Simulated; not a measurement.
Elastic-constant calculation, with input and output: TlI

The run: elastic-constant calculation of TlI (Pm-3m, 2 atoms in the cell). Method and program: DFT, PBEsol, PAW with the program's default frozen-core files, scalar-relativistic; elastic constants from stresses of strained cells, no spin polarisation.

The structure derives from an entry of the Crystallography Open Database. It belongs to a series of runs on one base structure; here: under 7 GPa. Figures and captions count atoms from 1; the log counts them from 0 in places.

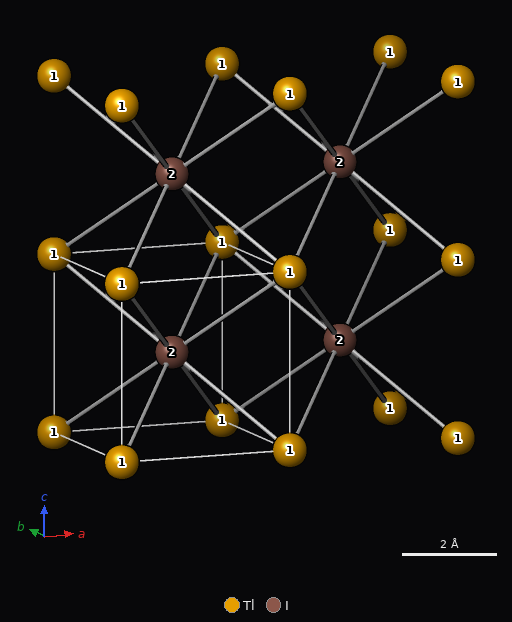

Fig. 1: The structure as given in the input (ball-and-stick view of the cell of the calculation, repeated 2 × 1 × 2, seen slightly off an axis; atoms are numbered from 1 in the order of the input). Near neighbours in the crystal (not all of them lie inside the picture): Tl has 8 I at 3.37 Å; I has 8 Tl at 3.37 Å.

## Results in brief

- outcome: converged
- space group (tolerance 0.01 Å): Pm-3m (221)
- electrons treated: 30
- free energy: −18728.8851 eV
- Fermi energy: 9.838 eV
- gap on the k-point mesh: 0.30 eV
- pressure: 6.97 GPa
- largest force (length of the vector): under 0.001 eV/Å
- hardware: 1 thread of Arm Neoverse V1, 24 GiB of memory available, shared host
- wall time: 13 s
- peak memory: 0.35 GiB

## Notes

Spin–orbit coupling is left out, which matters for Tl. The cell is under a pressure of 7.0 GPa at this level, so it is not at its equilibrium volume.

## The input
```yaml
crystal:
  lattice:
    - [3.88822485357, 0.0, 0.0]
    - [0.0, 3.88822485357, 0.0]
    - [0.0, 0.0, 3.88822485357]
  atoms:
    - { symbol: Tl, position: [0.0, 0.0, 0.0] }
    - { symbol: I, position: [0.5, 0.5, 0.5] }
kpoints:
  mp_grid: { grid: [6, 6, 6] }
scf:
  occupations: { method: fixed }
hamiltonian:
  xc: pbesol
  pseudopotentials: { kind: paw }
elastic:
  mode: relaxed_ion
  stencil: two_point
  amplitude: 0.005
```

Command:
```bash
dft run input.yaml --threads 1 --pin off --max-ram 3072MiB --backend cpu --events-out ev --progress --plain --runs-dir out
```

## Log
```
Engine: dft, aarch64-unknown-linux-gnu
Pseudopotentials: kind: paw
Pseudopotential: Tl, paw, valence charge 13, recommended cutoff 420 eV (normal), Tl.paw
Pseudopotential: I, paw, valence charge 17, recommended cutoff 420 eV (normal), I.paw
Functional definition: PBEsol
  exchange = pbesol_x
  correlation = pbesol_c
Crystal: 2 atoms, lattice volume = 58.783 Å³
Basis set: ecut = 420 eV, 1189 PW (Γ), exchange–correlation on 54×54×54 points (8 copies of the dense FFT grid, shifted against one another)
Bands: 19, of which v1, the nominal top of the filled ones, is band 15 counted from 1 (14 counted from 0)
Symmetry: 48 space group operations
Space group: Pm-3m (ITA 221), of the structure as read, at distance tolerance 3.9e-5 Å
k-points: 20 of 216
Non-local potential: Tl, projectors of the file, l = 0: 2, l = 1: 2, l = 2: 2, l = 3: 1
Non-local potential: I, projectors of the file, l = 0: 2, l = 1: 2, l = 2: 2, l = 3: 2
PAW form: soft (Blöchl's): semilocal exchange-correlation on the pseudo side does not see the compensation charge
PAW frozen core: Tl, regenerated for the run's functional, and the local potential with it (the file was generated under x = pbe(κ = 0.804, μ = 0.2195149727645171), c = pbe(β = 0.06672455060314922))
PAW frozen core: I, regenerated for the run's functional, and the local potential with it (the file was generated under x = pbe(κ = 0.804, μ = 0.2195149727645171), c = pbe(β = 0.06672455060314922))
PAW one-centre angular grid: Tl, 590 points (default); XC on 64 Gauss nodes
PAW one-centre angular grid: I, 590 points (default); XC on 64 Gauss nodes
Initial density: superposition of atomic densities (neutral atoms: chi_scale 0, normalization atom), corrected by the library's trained network
Initial wavefunctions: pseudopotential atomic-orbital guess
Functional: x = pbesol(κ = 0.804, μ = 0.12345679012345678), c = pbesol(β = 0.046)
SCF iter   1: F=—  HF=-18728.888731 eV  |F-HF|=—  |Δ(HF+E_count)|=         —  Δρ=2.86e-3  dr2=5.78e-3  ethr=1.77e-3  ⟨swp⟩=4.8  Hψ=1631  notcnv=0  defer=35
preconditioner: auto → Resta (q_TF=auto, 2.439 Å⁻¹)  ε∞=3.9  [insulator: Δε(μ)=0.265 eV  Ē_g=12.733 eV  n_scr=18 (ndim 8)  ℏωp=21.7 eV  f_vac=0.000  ε∞_Penn≈3.9]
SCF iter   2: F=—  HF=-18728.885413 eV  |F-HF|=—  |Δ(HF+E_count)|=   3.32e-3  Δρ=1.41e-3  dr2=1.50e-3  ethr=1.93e-5  ⟨swp⟩=2.0  Hψ=772  notcnv=0  defer=36
SCF iter   3: F=—  HF=-18728.885111 eV  |F-HF|=—  |Δ(HF+E_count)|=   3.03e-4  Δρ=2.60e-4  dr2=3.15e-5  ethr=5.00e-6  ⟨swp⟩=2.4  Hψ=637  notcnv=0  defer=37
SCF iter   4: F=—  HF=-18728.885107 eV  |F-HF|=—  |Δ(HF+E_count)|=   4.06e-6  Δρ=1.01e-4  dr2=5.54e-6  ethr=1.05e-7  ⟨swp⟩=2.0  Hψ=680  notcnv=0  defer=36
SCF iter   5: F=—  HF=-18728.885109 eV  |F-HF|=—  |Δ(HF+E_count)|=   1.97e-6  Δρ=1.89e-5  dr2=1.97e-7  ethr=1.85e-8  ⟨swp⟩=2.0  Hψ=459  notcnv=0  defer=33
SCF iter   6: F=—  HF=-18728.885105 eV  |F-HF|=—  |Δ(HF+E_count)|=   3.33e-6  Δρ=3.72e-6  dr2=8.66e-9  ethr=6.58e-10  ⟨swp⟩=2.0  Hψ=680  notcnv=0  defer=31
SCF iter   7: F=—  HF=-18728.885105 eV  |F-HF|=—  |Δ(HF+E_count)|=  8.00e-10  Δρ=9.96e-7  dr2=7.08e-10  ethr=2.89e-11  ⟨swp⟩=2.0  Hψ=680  notcnv=0  defer=31
SCF iter   8: F=—  HF=-18728.885105 eV  |F-HF|=—  |Δ(HF+E_count)|=  4.33e-10  Δρ=2.20e-7  dr2=3.48e-11  ethr=2.36e-12  ⟨swp⟩=2.0  Hψ=680  notcnv=0  defer=31
SCF iter   9: F=—  HF=-18728.885105 eV  |F-HF|=—  |Δ(HF+E_count)|=  1.82e-11  Δρ=2.29e-8  dr2=3.12e-13  ethr=1.16e-13 (applied; sched 1.00e-12)  ⟨swp⟩=2.0  Hψ=680  notcnv=0  defer=31
SCF iter  10: F=-18728.885105 eV  HF=-18728.885105 eV  |F-HF|=0.00e0  |Δ(HF+E_count)|=  7.28e-12  Δρ=2.54e-9  dr2=3.09e-15  ethr=1.00e-12  ⟨swp⟩=8.4  Hψ=2039  notcnv=0
SCF 1 converged in 10 iterations: F = -18728.885105 eV  dr2 = 3.09e-15
  greatest PAW one-centre occupation: 0.999 electrons in one spin orbital (limit 2), on the I atom at site 1 (counted from 0), in its partial waves of l = 2
Crystal: 2 atoms, lattice volume = 58.489 Å³
Basis set: ecut = 420 eV, 1173 PW (Γ), exchange–correlation on 54×54×54 points (8 copies of the dense FFT grid, shifted against one another)
Symmetry: 16 space group operations
k-points: 40 of 216
Initial density: handed on by an earlier stage of this run
Initial wavefunctions: those handed on with the density
iter 1 solved again at ethr=2.28e-7 eV; its pass at ethr=3.10e-3 eV (dr2=6.85e-5 eV) is discarded
SCF iter   1: F=—  HF=-18728.871996 eV  |F-HF|=—  |Δ(HF+E_count)|=         —  Δρ=1.83e-4  dr2=5.36e-5  ethr=2.28e-7  ⟨swp⟩=3.0  Hψ=4156  notcnv=0  defer=77
preconditioner: auto → Resta (q_TF=auto, 2.441 Å⁻¹)  ε∞=3.9  [insulator: Δε(μ)=0.237 eV  Ē_g=12.771 eV  n_scr=18 (ndim 8)  ℏωp=21.7 eV  f_vac=0.000  ε∞_Penn≈3.9]
SCF iter   2: F=—  HF=-18728.871983 eV  |F-HF|=—  |Δ(HF+E_count)|=   1.30e-5  Δρ=9.30e-5  dr2=1.23e-5  ethr=1.79e-7  ⟨swp⟩=1.9  Hψ=840  notcnv=0  defer=62
SCF iter   3: F=—  HF=-18728.871975 eV  |F-HF|=—  |Δ(HF+E_count)|=   8.90e-6  Δρ=2.11e-5  dr2=3.88e-7  ethr=4.11e-8  ⟨swp⟩=2.0  Hψ=899  notcnv=0  defer=54
SCF iter   4: F=—  HF=-18728.871977 eV  |F-HF|=—  |Δ(HF+E_count)|=   1.96e-6  Δρ=6.18e-6  dr2=3.02e-8  ethr=1.29e-9  ⟨swp⟩=2.3  Hψ=1034  notcnv=0  defer=51
SCF iter   5: F=—  HF=-18728.871977 eV  |F-HF|=—  |Δ(HF+E_count)|=   1.55e-9  Δρ=7.75e-7  dr2=3.66e-10  ethr=1.01e-10  ⟨swp⟩=2.0  Hψ=1158  notcnv=0  defer=51
SCF iter   6: F=—  HF=-18728.871977 eV  |F-HF|=—  |Δ(HF+E_count)|=  3.09e-10  Δρ=1.60e-7  dr2=1.74e-11  ethr=1.22e-12  ⟨swp⟩=2.0  Hψ=1156  notcnv=0  defer=51
SCF iter   7: F=—  HF=-18728.871977 eV  |F-HF|=—  |Δ(HF+E_count)|=  1.09e-11  Δρ=5.28e-8  dr2=1.45e-12  ethr=5.81e-14 (applied; sched 1.00e-12)  ⟨swp⟩=2.1  Hψ=1194  notcnv=0  defer=51
SCF iter   8: F=-18728.871977 eV  HF=-18728.871977 eV  |F-HF|=0.00e0  |Δ(HF+E_count)|=  3.64e-12  Δρ=1.01e-8  dr2=8.44e-14  ethr=1.00e-12  ⟨swp⟩=3.0  Hψ=3087  notcnv=0
SCF 2 converged in 8 iterations: F = -18728.871977 eV  dr2 = 8.44e-14
Crystal: 2 atoms, lattice volume = 59.077 Å³
iter 1 solved again at ethr=3.41e-9 eV; its pass at ethr=3.10e-3 eV (dr2=1.02e-6 eV) is discarded
SCF iter   1: F=—  HF=-18728.897382 eV  |F-HF|=—  |Δ(HF+E_count)|=         —  Δρ=2.87e-4  dr2=1.02e-6  ethr=3.41e-9  ⟨swp⟩=2.1  Hψ=3626  notcnv=0  defer=47
preconditioner: auto → Resta (q_TF=auto, 2.437 Å⁻¹)  ε∞=3.9  [insulator: Δε(μ)=0.306 eV  Ē_g=12.738 eV  n_scr=18 (ndim 8)  ℏωp=21.6 eV  f_vac=0.000  ε∞_Penn≈3.9]
SCF iter   2: F=—  HF=-18728.897503 eV  |F-HF|=—  |Δ(HF+E_count)|=   1.21e-4  Δρ=1.45e-4  dr2=2.62e-7  ethr=3.41e-9  ⟨swp⟩=1.0  Hψ=760  notcnv=0  defer=47
SCF iter   3: F=—  HF=-18728.897544 eV  |F-HF|=—  |Δ(HF+E_count)|=   4.06e-5  Δρ=7.92e-7  dr2=4.93e-10  ethr=8.72e-10  ⟨swp⟩=2.0  Hψ=844  notcnv=0  defer=47
SCF iter   4: F=—  HF=-18728.897544 eV  |F-HF|=—  |Δ(HF+E_count)|=  1.02e-10  Δρ=3.54e-7  dr2=1.14e-10  ethr=1.64e-12  ⟨swp⟩=2.2  Hψ=1281  notcnv=0  defer=47
SCF iter   5: F=—  HF=-18728.897544 eV  |F-HF|=—  |Δ(HF+E_count)|=  4.37e-11  Δρ=8.97e-8  dr2=7.17e-12  ethr=3.79e-13 (applied; sched 1.00e-12)  ⟨swp⟩=2.0  Hψ=913  notcnv=0  defer=47
SCF iter   6: F=—  HF=-18728.897544 eV  |F-HF|=—  |Δ(HF+E_count)|=  3.64e-12  Δρ=2.51e-8  dr2=2.81e-13  ethr=2.39e-14 (applied; sched 1.00e-12)  ⟨swp⟩=2.0  Hψ=1360  notcnv=0  defer=47
SCF iter   7: F=-18728.897544 eV  HF=-18728.897544 eV  |F-HF|=7.28e-12  |Δ(HF+E_count)|=  3.64e-12  Δρ=3.48e-9  dr2=7.05e-15  ethr=1.00e-12  ⟨swp⟩=4.1  Hψ=2525  notcnv=0
SCF 3 converged in 7 iterations: F = -18728.897544 eV  dr2 = 7.05e-15
Symmetry: 8 space group operations
k-points: 52 of 216
iter 1 solved again at ethr=5.61e-8 eV; its pass at ethr=3.10e-3 eV (dr2=1.68e-5 eV) is discarded
SCF iter   1: F=—  HF=-18728.884939 eV  |F-HF|=—  |Δ(HF+E_count)|=         —  Δρ=1.69e-4  dr2=7.31e-6  ethr=5.61e-8  ⟨swp⟩=3.0  Hψ=5441  notcnv=0  defer=103
preconditioner: auto → Resta (q_TF=auto, 2.439 Å⁻¹)  ε∞=3.9  [insulator: Δε(μ)=0.287 eV  Ē_g=12.754 eV  n_scr=18 (ndim 8)  ℏωp=21.7 eV  f_vac=0.000  ε∞_Penn≈3.9]
SCF iter   2: F=—  HF=-18728.884966 eV  |F-HF|=—  |Δ(HF+E_count)|=   2.75e-5  Δρ=9.22e-5  dr2=2.77e-6  ethr=2.44e-8  ⟨swp⟩=1.0  Hψ=988  notcnv=0  defer=86
SCF iter   3: F=—  HF=-18728.884974 eV  |F-HF|=—  |Δ(HF+E_count)|=   8.27e-6  Δρ=1.05e-5  dr2=1.61e-8  ethr=9.23e-9  ⟨swp⟩=2.3  Hψ=1357  notcnv=0  defer=84
SCF iter   4: F=—  HF=-18728.884975 eV  |F-HF|=—  |Δ(HF+E_count)|=   1.66e-7  Δρ=9.28e-7  dr2=2.95e-10  ethr=5.36e-11  ⟨swp⟩=2.0  Hψ=1545  notcnv=0  defer=84
SCF iter   5: F=—  HF=-18728.884975 eV  |F-HF|=—  |Δ(HF+E_count)|=  4.80e-10  Δρ=2.29e-7  dr2=2.21e-11  ethr=9.84e-13 (applied; sched 1.00e-12)  ⟨swp⟩=2.1  Hψ=1737  notcnv=0  defer=84
SCF iter   6: F=—  HF=-18728.884975 eV  |F-HF|=—  |Δ(HF+E_count)|=  1.46e-11  Δρ=6.10e-8  dr2=1.29e-12  ethr=7.37e-14 (applied; sched 1.00e-12)  ⟨swp⟩=2.0  Hψ=1766  notcnv=0  defer=84
SCF iter   7: F=-18728.884975 eV  HF=-18728.884975 eV  |F-HF|=3.64e-12  |Δ(HF+E_count)|=    0.00e0  Δρ=8.80e-9  dr2=2.83e-14  ethr=1.00e-12  ⟨swp⟩=4.9  Hψ=3383  notcnv=0
SCF 4 converged in 7 iterations: F = -18728.884975 eV  dr2 = 2.83e-14
iter 1 solved again at ethr=6.99e-10 eV; its pass at ethr=3.10e-3 eV (dr2=2.10e-7 eV) is discarded
SCF iter   1: F=—  HF=-18728.884934 eV  |F-HF|=—  |Δ(HF+E_count)|=         —  Δρ=1.31e-4  dr2=2.10e-7  ethr=6.99e-10  ⟨swp⟩=2.2  Hψ=4689  notcnv=0  defer=74
preconditioner: auto → Resta (q_TF=auto, 2.439 Å⁻¹)  ε∞=3.9  [insulator: Δε(μ)=0.286 eV  Ē_g=12.754 eV  n_scr=18 (ndim 8)  ℏωp=21.7 eV  f_vac=0.000  ε∞_Penn≈3.9]
SCF iter   2: F=—  HF=-18728.884965 eV  |F-HF|=—  |Δ(HF+E_count)|=   3.06e-5  Δρ=6.63e-5  dr2=5.37e-8  ethr=6.99e-10  ⟨swp⟩=1.0  Hψ=990  notcnv=0  defer=74
SCF iter   3: F=—  HF=-18728.884975 eV  |F-HF|=—  |Δ(HF+E_count)|=   9.65e-6  Δρ=2.17e-7  dr2=2.16e-11  ethr=1.79e-10  ⟨swp⟩=2.0  Hψ=1138  notcnv=0  defer=74
SCF iter   4: F=—  HF=-18728.884975 eV  |F-HF|=—  |Δ(HF+E_count)|=  1.09e-11  Δρ=8.71e-8  dr2=4.15e-12  ethr=7.21e-14 (applied; sched 1.00e-12)  ⟨swp⟩=2.2  Hψ=1653  notcnv=0  defer=74
SCF iter   5: F=—  HF=-18728.884975 eV  |F-HF|=—  |Δ(HF+E_count)|=    0.00e0  Δρ=1.49e-8  dr2=1.73e-13  ethr=1.38e-14 (applied; sched 1.00e-12)  ⟨swp⟩=2.0  Hψ=1253  notcnv=0  defer=74
SCF iter   6: F=-18728.884975 eV  HF=-18728.884975 eV  |F-HF|=7.28e-12  |Δ(HF+E_count)|=  7.28e-12  Δρ=4.26e-9  dr2=1.07e-14  ethr=1.00e-12  ⟨swp⟩=4.0  Hψ=3276  notcnv=0
SCF 5 converged in 6 iterations: F = -18728.884975 eV  dr2 = 1.07e-14
SCF converged after 10 iterations
Free energy (F): -18728.885105 eV
Harris-Foulkes:  -18728.885105 eV  (|F-HF|=0.00e0)
Internal energy: -18728.885105 eV  (E = F + TS)
E sigma→0 (E₀):  -18728.885105 eV
Fermi energy:    9.838297 eV
--- Per-component energies (eV) ---
  E_band       = -310.014948
  E_kinetic    = 524.589235
  E_local      = -2519.090479  (includes V_loc(G=0)·N_el)
  E_nonlocal   = 230.840455
  E_hartree    = 1206.927075
  E_xc         = -358.443561
  E_vxc        = -273.618805  (∫ρ·V_xc dr)
  E_paw        = -14751.562783  (= ΣΔE_a)
  E_vpaw       = -686.589572  (= ΣTr[D̂ρ^β])
  E_aug_tail   = 0.000066  (compensation charges beyond the density's cutoff)
  E_ewald      = -3062.595521
  E_core_change = 0.450407  (= ΣΔE_core)
  E_smearing   = -0.000000  (= −TS)
  E_closure    = -0.000000  (closes the sum)
  Σ components = -18728.885105   (vs F -18728.885105, Δ=0.00e0)
--- Forces (eV/Å), atoms counted from 1 ---
  atom   1  Tl    -0.00000000     0.00000000    -0.00000000
  atom   2  I      0.00000000    -0.00000000     0.00000000
  max |Σ_I F_I| component: 6.51e-30 eV/Å
--- Stress (GPa, compression-positive) ---
        6.966589       0.000000       0.000000
        0.000000       6.966589       0.000000
        0.000000       0.000000       6.966589
  P = ⅓ Tr σ = 6.9666 GPa (69.666 kbar)
--- Band table (eV; the first three rows and the last of 20) ---
  k-point 0: bands = ["-34.8415", "-34.8415", "-34.8409", "-34.8409", "-34.8409", "-3.6638", "-1.0831", "-1.0831", "-0.8643", "-0.8643", "-0.8643", "4.9395", "7.7967", "7.7967", "7.7967", "14.6454", "14.6454", "16.9951", "16.9951"]
  k-point 1: bands = ["-34.8415", "-34.8410", "-34.8410", "-34.8409", "-34.8409", "-3.5137", "-1.0787", "-1.0414", "-0.8893", "-0.8893", "-0.8625", "4.2434", "8.0103", "8.0103", "8.1231", "14.6477", "14.7917", "16.1914", "16.1914"]
  k-point 2: bands = ["-34.8414", "-34.8413", "-34.8413", "-34.8409", "-34.8398", "-3.1652", "-1.0701", "-0.9652", "-0.9383", "-0.9383", "-0.8590", "3.0757", "8.5110", "8.5110", "8.9383", "12.5733", "14.7708", "14.7708", "15.1710"]
  k-point 19: bands = ["-34.8419", "-34.8419", "-34.8419", "-34.8380", "-34.8380", "-2.0977", "-1.0937", "-1.0937", "-1.0937", "-0.7661", "-0.7661", "6.1371", "6.8353", "6.8353", "6.8353", "10.1379", "10.1379", "10.1379", "23.9170"]
--- Elastic constants: 2 strain directions × 2 members + reference (group order 48) ---
  dense FFT box of the reference and of every strained cell: 27×27×27
  strains applied: 11, 23; error gains: componentwise 1.00 (the most a stress slope's error grows in a printed constant), spectral 1.73 (1 for all six strains in a standard setting)
  C = ∂σ_k/∂η_j (tension-positive GPa; Voigt order 11 22 33 23 13 12):
        76.555     44.910     44.910     -0.000     -0.000     -0.000
        44.910     76.555     44.910     -0.000     -0.000     -0.000
        44.910     44.910     76.555     -0.000     -0.000     -0.000
         0.000     -0.000      0.000     25.318      0.000     -0.000
        -0.000     -0.000      0.000      0.000     25.318     -0.000
         0.000     -0.000     -0.000      0.000      0.000     25.318
  reference stress σ⁰ (GPa):     -6.967     -6.967     -6.967     -0.000     -0.000     -0.000
  C* (energy form; C + prestress term) asymmetry max|C*_kj − C*_jk| = 2.132e-14 GPa — a small one proves nothing (zero by symmetry where the batch's group is 432, −43m or m−3m); a large one is finite-difference/SCF noise where every solve meets its electron count
  moduli (Voigt/Reuss/Hill, GPa): K = 55.46/55.46/55.46   G = 21.52/20.42/20.97   E = 55.87   ν = 0.332
  mechanically stable: yes (min eigenvalue of sym C = 25.32 GPa)
  strain η (Voigt 11):  stress-route row diagonal C_11 = 76.56 GPa, energy-path curvature d²(F+E_count+ΔE)/dδ²/Ω₀ = 76.56 GPa
         δ    σ_11 (GPa)             F (eV)   n_scf  n_hpsi   n_pw
    -5.000e-3      -7.3549      -18728.8719766       8   14208   1173   relax 0 steps, max|allowed force component| 2.96e-31 eV/Å
     5.000e-3      -6.5893      -18728.8975437       7   11999   1189   relax 0 steps, max|allowed force component| 0.00e0 eV/Å
  strain η (Voigt 23):  stress-route row diagonal C_44 = 25.32 GPa, energy-path curvature d²(F+E_count+ΔE)/dδ²/Ω₀ = 28.85 GPa
         δ    σ_23 (GPa)             F (eV)   n_scf  n_hpsi   n_pw
    -5.000e-3      -0.1266      -18728.8849746       7   17095   1189   relax 0 steps, max|allowed force component| 3.16e-30 eV/Å
     5.000e-3       0.1266      -18728.8849746       6   13885   1189   relax 0 steps, max|allowed force component| 3.16e-30 eV/Å
```

## File elastic.tsv
```
# convention: tension-positive GPa; Voigt order 11 22 33 23 13 12; engineering shear strains; stresses and constants hold the Pulay correction, whose part of sigma0, of c and of each member's stress the lines and columns named pulay_correction_..._gpa give (of
# sigma0_gpa = -6.9665885696e0 -6.9665885696e0 -6.9665885696e0 -0.0000000000e0 -0.0000000000e0 -0.0000000000e0
# pulay_correction_sigma0_gpa = -3.4817471529e-2 -3.4817471529e-2 -3.4817471529e-2 1.4136420795e-21 -0.0000000000e0 -1.4136420795e-21
# c_energy_asymmetry_gpa = 2.1316282073e-14
# group_order = 48
# error_gain_componentwise = 1.0000000000e0	error_gain_spectral = 1.7320508076e0
# k_voigt_gpa = 5.5458339609e1	k_reuss_gpa = 5.5458339609e1	k_hill_gpa = 5.5458339609e1
# g_voigt_gpa = 2.1520127234e1	g_reuss_gpa = 2.0417254329e1	g_hill_gpa = 2.0968690781e1
# youngs_gpa = 5.5865227567e1	poisson = 3.3211052969e-1
# min_eigenvalue_gpa = 2.5318328443e1	stable = true
# k	c_k1_gpa	c_k2_gpa	c_k3_gpa	c_k4_gpa	c_k5_gpa	c_k6_gpa	c_energy_k1_gpa	c_energy_k2_gpa	c_energy_k3_gpa	c_energy_k4_gpa	c_energy_k5_gpa	c_energy_k6_gpa	pulay_correction_c_k1_gpa	pulay_correction_c_k2_gpa	pulay_correction_c_k3_gpa	pulay_correction_c_k4_gpa	pu
```

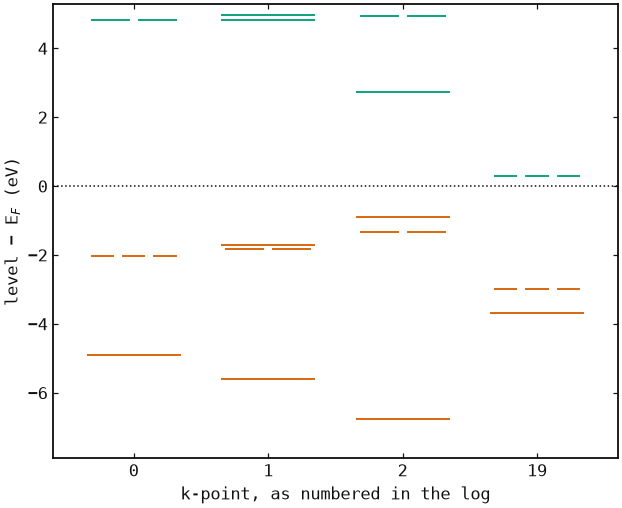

Fig. 2: Kohn–Sham levels near the Fermi level (dotted) at the few k-points that the log prints; levels within 0.02 eV of each other stand side by side. Among these points the highest filled and lowest empty levels are 1.20 eV apart; the gap on the full mesh, 0.30 eV, has an edge at a point that isn't printed.
